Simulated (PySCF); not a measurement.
# AlCl (aluminium monochloride): SVWN5/STO-6G

What is the energy change on altering one bond length of AlCl (aluminium monochloride) at SVWN5/STO-6G? The job is set up through a Python script.

The results are computed with PySCF 2.14.0.

15 further runs of the same task are left out: 4 that didn't finish, 11 set aside as unsound or not needed.

### Step 1. The system as given

AlCl: 2 atoms, total charge 0, spin state singlet. SMILES: `[Al][Cl]`. The bond length is the measured one.

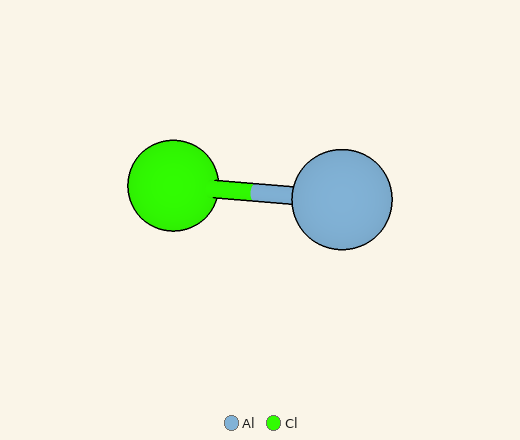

The structure, seen from a chosen angle (aluminium light blue, chlorine green).

### Step 2. A single-point energy at SVWN5/STO-6G

Input file run.py:

```python
# aluminium monochloride
from pyscf import gto, dft

molecule = gto.M(
    atom='''
Al   0.000000   0.000000   0.000000
Cl   0.000000   0.000000   2.130113
''',
    max_memory=1860,
    spin=0,
    verbose=4,
    basis='sto-6g',
)

calc0 = dft.RKS(molecule)
calc0.xc = 'svwn'
calc0.grids.level = 5
calc0.conv_tol = 1e-10
calc0.kernel()
if not calc0.converged:
    calc0 = calc0.newton().run(calc0.mo_coeff, calc0.mo_occ)

e_final = calc0.e_tot
print('Final energy', e_final)
```

Command:

```
$ OMP_NUM_THREADS=1 python run.py
```

Log:

```text
PySCF version 2.14.0

[INPUT] num. atoms = 2
[INPUT] num. electrons = 30
[INPUT] charge = 0
[INPUT] spin (= nelec alpha-beta = 2S) = 0
[INPUT] symmetry False subgroup None
[INPUT] Mole.unit = angstrom
[INPUT] Symbol           X                Y                Z      unit          X                Y                Z       unit  Magmom
[INPUT]  1 Al     0.000000000000   0.000000000000   0.000000000000 AA    0.000000000000   0.000000000000   0.000000000000 Bohr   0.0
[INPUT]  2 Cl     0.000000000000   0.000000000000   2.130113000000 AA    0.000000000000   0.000000000000   4.025330184376 Bohr   0.0

nuclear repulsion = 54.9023284742734
number of shells = 10
number of NR pGTOs = 108
number of NR cGTOs = 18
basis = sto-6g
ecp = {}

******** <class 'pyscf.dft.rks.RKS'> ********
method = RKS
initial guess = minao
damping factor = 0
level_shift factor = 0
DIIS = <class 'pyscf.scf.diis.CDIIS'>
diis_start_cycle = 1
diis_space = 8
diis_damp = 0
SCF conv_tol = 1e-10
SCF conv_tol_grad = None
SCF max_cycles = 50
direct_scf = True
direct_scf_tol = 1e-13
XC library pyscf.dft.libxc version 7.0.0
    S. Lehtola, C. Steigemann, M. J.T. Oliveira, and M. A.L. Marques.,  SoftwareX 7, 1–5 (2018)
XC functionals = svwn
    P. A. M. Dirac.,  Math. Proc. Cambridge Philos. Soc. 26, 376 (1930)
    F. Bloch.,  Z. Phys. 57, 545 (1929)
    S. H. Vosko, L. Wilk, and M. Nusair.,  Can. J. Phys. 58, 1200 (1980)
radial grids:
    Treutler-Ahlrichs [JCP 102, 346 (1995); DOI:10.1063/1.469408] (M4) radial grids

becke partition: Becke, JCP 88, 2547 (1988); DOI:10.1063/1.454033
pruning grids: <function nwchem_prune>
grids dens level: 5
symmetrized grids: False
atomic radii adjust function: <function treutler_atomic_radii_adjust>
small_rho_cutoff = 0
Set gradient conv threshold to 1e-05
Initial guess from minao.
tot grids = 86096
init E= -697.150611463919
  HOMO = -0.198093163025336  LUMO = 0.0360636831713069  gap/eV = 6.37173
cycle= 1 E= -697.460197337804  delta_E= -0.31  |g|= 0.254  |ddm|= 1.57
  HOMO = -0.0839638134325633  LUMO = 0.0739886626832539  gap/eV = 4.29811
cycle= 2 E= -697.369115582924  delta_E= 0.0911  |g|= 0.553  |ddm|= 1.67
  HOMO = -0.0862335963956286  LUMO = 0.111893294227979  gap/eV = 5.39131
cycle= 3 E= -697.501170709499  delta_E= -0.132  |g|= 0.0178  |ddm|=    1
  HOMO = -0.0865831006024039  LUMO = 0.113595065497482  gap/eV = 5.44713
cycle= 4 E= -697.501242544583  delta_E= -7.18e-05  |g|= 0.00541  |ddm|= 0.0285
  HOMO = -0.0863540543945799  LUMO = 0.113897872486055  gap/eV = 5.44913
cycle= 5 E= -697.501261856769  delta_E= -1.93e-05  |g|= 0.00037  |ddm|= 0.0159
  HOMO = -0.0863713670440786  LUMO = 0.113960356111781  gap/eV = 5.45130
cycle= 6 E= -697.501261952402  delta_E= -9.56e-08  |g|= 3.08e-05  |ddm|= 0.00109
  HOMO = -0.0863691260341135  LUMO = 0.11396323759459  gap/eV = 5.45132
cycle= 7 E= -697.501261952992  delta_E= -5.9e-10  |g|= 2.38e-07  |ddm|= 8.67e-05
  HOMO = -0.0863690803928913  LUMO = 0.113963248490517  gap/eV = 5.45132
cycle= 8 E= -697.501261952993  delta_E= -3.41e-13  |g|= 5.47e-08  |ddm|= 8.13e-07
  HOMO = -0.08636908667621  LUMO = 0.113963230048991  gap/eV = 5.45132
Extra cycle  E= -697.501261952993  delta_E=    0  |g|= 6.7e-08  |ddm|= 3.01e-07
converged SCF energy = -697.501261952993
Final energy -697.5012619529928
```

Wall time 1.3 s (1 thread of Arm Neoverse V2, shared host); peak memory 0.13 GiB.

### Step 3. The distorted shape at the same level

Input file input.py:

```python
from pyscf import gto, dft

mol = gto.M(
    atom='''
Al     0.000000     0.000000    -2.012723
Cl     0.000000     0.000000     4.025330
''',
    charge=0,
    spin=0,
    unit='bohr',
    max_memory=1860,
    verbose=3,
    basis='sto-6g',
)

mf = dft.RKS(mol)
mf.xc = 'svwn'
mf.grids.level = 5
mf.conv_tol = 1e-10
mf.kernel()
if not mf.converged:
    mf = mf.newton().run(mf.mo_coeff, mf.mo_occ)

e_final = mf.e_tot
print(f'total energy: {e_final:.8f} hartree')
```

Command:

```
$ OMP_NUM_THREADS=1 python input.py
```

Log:

```text
converged SCF energy = -697.391332000955
total energy: -697.39133200 hartree
```

Wall time 1.5 s (1 thread of Arm Neoverse V2, shared host); peak memory 0.13 GiB.

### Step 4. What came out

At SVWN5/STO-6G:

| quantity | value |
| --- | --- |
| first shape: total energy | -697.50126 Eh |
| first shape: dipole moment | 3.61 D |
| first shape: HOMO energy | -2.35 eV |
| first shape: LUMO energy | 3.10 eV |
| first shape: HOMO–LUMO gap | 5.45 eV |
| distorted shape: total energy | -697.39133 Eh |
| distorted shape: dipole moment | 9.42 D |
| distorted shape: HOMO energy | -0.58 eV |
| distorted shape: LUMO energy | 1.04 eV |
| distorted shape: HOMO–LUMO gap | 1.62 eV |
| energy change with the Al1–Cl2 bond stretched from 2.130 to 3.195 Å | 2.991 eV |

In words: With the Al1–Cl2 bond stretched from 2.130 to 3.195 Å the energy rises by 2.99 eV (69 kcal/mol). The first shape isn't relaxed at this level, so the change isn't measured from a minimum. The minimal basis adds a large error of its own.
